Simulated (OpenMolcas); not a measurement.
**Mn⁴⁺: multiconfigurational calculation**

System: Mn⁴⁺, among 6 point charges of −1 e at 1.97 Å, octahedron (Oh), whose field is part of the energies.
Method: state-averaged SS-CASPT2, IPEA shift 0.25, imaginary shift 0.1 hartree, closed shells 3s 3p correlated, active space 3 electrons in the shell 3d, basis ANO-RCC-VTZP, DKH2 scalar Hamiltonian, spin-orbit coupling by RASSI with atomic mean-field integrals (OpenMolcas).

The program's output (extracts):
```
--- CASPT2 ---
Orbital specifications:
      -----------------------

      Symmetry species                           1   2
                                                ag  au
      Frozen orbitals                            2   3
      Inactive orbitals                          1   3
      Active orbitals                            5   0
      Secondary orbitals                        22  23
      Deleted orbitals                           0   0
      Number of basis functions                 30  29
Type of calculation                        SS-CASPT2
      Fock operator                              state-specific
      IPEA shift                                 0.25
      Real shift                                 0.00
      Imaginary shift                            0.10
      The input orbitals will be transformed to quasi-canonical
Reference energy:       -1160.0145105958
      E2 (Non-variational):      -0.3237619243
      Shift correction:          -0.0000543661
      E2 (Variational):          -0.3238162905
      Total energy:           -1160.3383268862
      Residual norm:              0.0000002692
      Reference weight:           0.96285
      Contributions to the CASPT2 correlation energy
      Active & Virtual Only:         -0.0188884076
      One Inactive Excited:          -0.1487130087
      Two Inactive Excited:          -0.1561605080
Reference energy:       -1160.0082208977
      E2 (Non-variational):      -0.3251853764
      Shift correction:          -0.0000555906
      E2 (Variational):          -0.3252409670
      Total energy:           -1160.3334618647
      Residual norm:              0.0000004164
      Reference weight:           0.96243
      Contributions to the CASPT2 correlation energy
      Active & Virtual Only:         -0.0191369760
      One Inactive Excited:          -0.1494560820
      Two Inactive Excited:          -0.1565923185
::    CASPT2 Root  1     Total energy:  -1160.33832689
::    CASPT2 Root  2     Total energy:  -1160.33346186
::    CASPT2 Root  3     Total energy:  -1160.33229071
::    CASPT2 Root  4     Total energy:  -1160.33329421
::    CASPT2 Root  5     Total energy:  -1160.32773252
::    CASPT2 Root  6     Total energy:  -1160.32825273
::    CASPT2 Root  7     Total energy:  -1160.32919833
::    CASPT2 Root  8     Total energy:  -1160.25793690
::    CASPT2 Root  9     Total energy:  -1160.25786330
::    CASPT2 Root 10     Total energy:  -1160.25803760
--- CASPT2 ---
Orbital specifications:
      -----------------------

      Symmetry species                           1   2
                                                ag  au
      Frozen orbitals                            2   3
      Inactive orbitals                          1   3
      Active orbitals                            5   0
      Secondary orbitals                        22  23
      Deleted orbitals                           0   0
      Number of basis functions                 30  29
Type of calculation                        SS-CASPT2
      Fock operator                              state-specific
      IPEA shift                                 0.25
      Real shift                                 0.00
      Imaginary shift                            0.10
      The input orbitals will be transformed to quasi-canonical
Reference energy:       -1159.9163260430
      E2 (Non-variational):      -0.3387008731
      Shift correction:          -0.0000642786
      E2 (Variational):          -0.3387651517
      Total energy:           -1160.2550911947
      Residual norm:              0.0000002997
      Reference weight:           0.95954
      Contributions to the CASPT2 correlation energy
      Active & Virtual Only:         -0.0254042851
      One Inactive Excited:          -0.1540197551
      Two Inactive Excited:          -0.1592768329
Reference energy:       -1159.9163260430
      E2 (Non-variational):      -0.3387940038
      Shift correction:          -0.0000643445
      E2 (Variational):          -0.3388583482
      Total energy:           -1160.2551843912
      Residual norm:              0.0000003011
      Reference weight:           0.95951
      Contributions to the CASPT2 correlation energy
      Active & Virtual Only:         -0.0254004522
      One Inactive Excited:          -0.1541152347
      Two Inactive Excited:          -0.1592783168
::    CASPT2 Root  1     Total energy:  -1160.25509119
::    CASPT2 Root  2     Total energy:  -1160.25518439
::    CASPT2 Root  3     Total energy:  -1160.25517977
::    CASPT2 Root  4     Total energy:  -1160.25512613
::    CASPT2 Root  5     Total energy:  -1160.25508439
::    CASPT2 Root  6     Total energy:  -1160.25556060
::    CASPT2 Root  7     Total energy:  -1160.25266087
::    CASPT2 Root  8     Total energy:  -1160.25255919
::    CASPT2 Root  9     Total energy:  -1160.25262213
::    CASPT2 Root 10     Total energy:  -1160.22780581
::    CASPT2 Root 11     Total energy:  -1160.22783913
::    CASPT2 Root 12     Total energy:  -1160.22773579
::    CASPT2 Root 13     Total energy:  -1160.22396416
::    CASPT2 Root 14     Total energy:  -1160.22399793
::    CASPT2 Root 15     Total energy:  -1160.22407188
::    CASPT2 Root 16     Total energy:  -1160.22048933
::    CASPT2 Root 17     Total energy:  -1160.22067564
::    CASPT2 Root 18     Total energy:  -1160.21951413
::    CASPT2 Root 19     Total energy:  -1160.21966125
::    CASPT2 Root 20     Total energy:  -1160.21995265
::    CASPT2 Root 21     Total energy:  -1160.22111589
::    CASPT2 Root 22     Total energy:  -1160.22143650
::    CASPT2 Root 23     Total energy:  -1160.22112284
::    CASPT2 Root 24     Total energy:  -1160.22144483
::    CASPT2 Root 25     Total energy:  -1160.22151172
::    CASPT2 Root 26     Total energy:  -1160.22123219
::    CASPT2 Root 27     Total energy:  -1160.21730744
::    CASPT2 Root 28     Total energy:  -1160.21722298
::    CASPT2 Root 29     Total energy:  -1160.15056720
::    CASPT2 Root 30     Total energy:  -1160.14887699
```

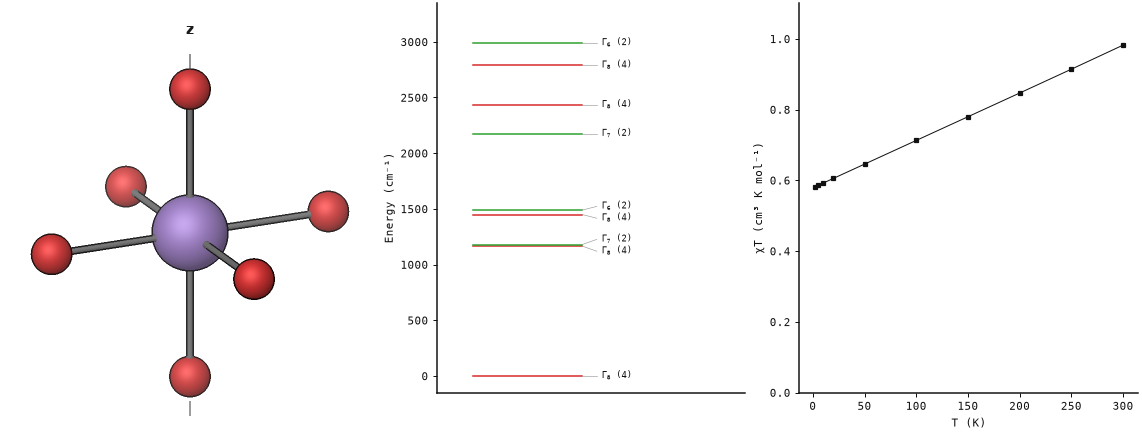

Mn⁴⁺ (3d³) among 6 point charges of −1 e at 1.97 Å, arranged as: octahedron (Oh), with its levels and susceptibility. Labels give the representation in O, Td, D4 or D3 as the site allows (double group for half-integer spin) where it could be assigned and, in brackets, the degeneracy; spin-free states, where drawn, share the zero of the spin-orbit levels. Powder susceptibility by Van Vleck's formula. The ground level is Γ₈, 4-fold degenerate, 100 % from states of spin multiplicity 4. The next level lies at 1,170 cm⁻¹ (Γ₈). χT is 0.581 cm³ K mol⁻¹ at 2 K and 0.982 at 300 K, an effective moment of 2.80 μB.

Input file:
```
&GATEWAY
Coord
1

Mn 0.0 0.0 0.0
Basis=ANO-RCC-VTZP
Group=XYZ
NoMove
AngMom=0.0 0.0 0.0
AMFI
XField
3 Angstrom 0
1.970000 0.000000 0.000000 -1.000000
0.000000 1.970000 0.000000 -1.000000
0.000000 0.000000 1.970000 -1.000000
&SEWARD
&RASSCF
FileOrb=start.orb
Symmetry=1
Spin=4
nActEl=3 0 0
Inactive=3 6
Ras2=5 0
CIRoot=10 10 1
SDav=10
CIMx=300
Iter=120 100
PrWF=0.3
OrbListing=Nothing
MaxOrb=0
>>> COPY $Project.JobIph JOB001
&RASSCF
FileOrb=start.orb
Symmetry=1
Spin=2
nActEl=3 0 0
Inactive=3 6
Ras2=5 0
CIRoot=40 40 1
SDav=40
CIMx=300
Iter=120 100
PrWF=0.3
OrbListing=Nothing
MaxOrb=0
>>> COPY $Project.JobIph JOB002
&RASSI
NrOfJobIphs=2 10 40
1 2 3 4 5 6 7 8 9 10
1 2 3 4 5 6 7 8 9 10 11 12 13 14 15 16 17 18 19 20 21 22 23 24 25 26 27
28 29 30 31 32 33 34 35 36 37 38 39 40
IphNames
JOB001
JOB002
EJob
SpinOrbit
DIPRint=1.0
SOCoupling=1000.0
Subsets=2
Property=9
'ANGMOM' 1 'ANGMOM' 2 'ANGMOM' 3 'MLTPL  1' 1 'MLTPL  1' 2 'MLTPL  1' 3
'AMFI' 1 'AMFI' 2 'AMFI' 3
SOProperty=3
'ANGMOM' 1 'ANGMOM' 2 'ANGMOM' 3
>>> COPY JOB001 $Project.JobIph
&CASPT2
Multistate=10 1 2 3 4 5 6 7 8 9 10
NoMult
Frozen=2 3
IPEA=0.25
Imaginary=0.1
MaxIter=60
WThr=0.0 0.3 0.05
PrWF=0.5
NoMix
>>> COPY JOB002 $Project.JobIph
&CASPT2
Multistate=40 1 2 3 4 5 6 7 8 9 10 11 12 13 14 15 16 17 18 19 20 21 22
23 24 25 26 27 28 29 30 31 32 33 34 35 36 37 38 39 40
NoMult
Frozen=2 3
IPEA=0.25
Imaginary=0.1
MaxIter=60
WThr=0.0 0.3 0.05
PrWF=0.5
NoMix
```

The file start.orb holds starting orbitals from an earlier step. A driver script formed the levels outside the program, from RASSI's spin-orbit matrix and the CASPT2 energies (for multi-state variants, the effective Hamiltonian), averaged over the components of each term or state. The log and the time are those of the CASPT2 step.

Run as:
```bash
OMP_NUM_THREADS=1 MOLCAS_MEM=1689 MOLCAS_PROJECT=a pymolcas a.inp > a.log  # once for each step of the input, in one work folder
```

Key numbers:

- outcome: converged; degenerate states are split by up to 322 cm⁻¹
- energy of the lowest spin-free term: −1160.33833 hartree
- energy of the lowest spin-orbit level: −1160.33953 hartree
- CASPT2 correlation energy: −0.3238 hartree
- largest spread among components of a term: 321.7 cm⁻¹
- lowest reference weight: 0.954
- hardware: 1 thread of Intel Xeon (Emerald Rapids), 10 GiB of memory available, shared host
- wall time: 5.3 s

Notes:

The components of ⁴T1, which symmetry makes degenerate, are split by 322 cm⁻¹ in CASPT2, and those of 7 more by over 50 cm⁻¹. This is an artefact; the levels of such states rest on averages and are uncertain by about as much. Caveats: point charges lack covalency, field too small at true ligand charges.
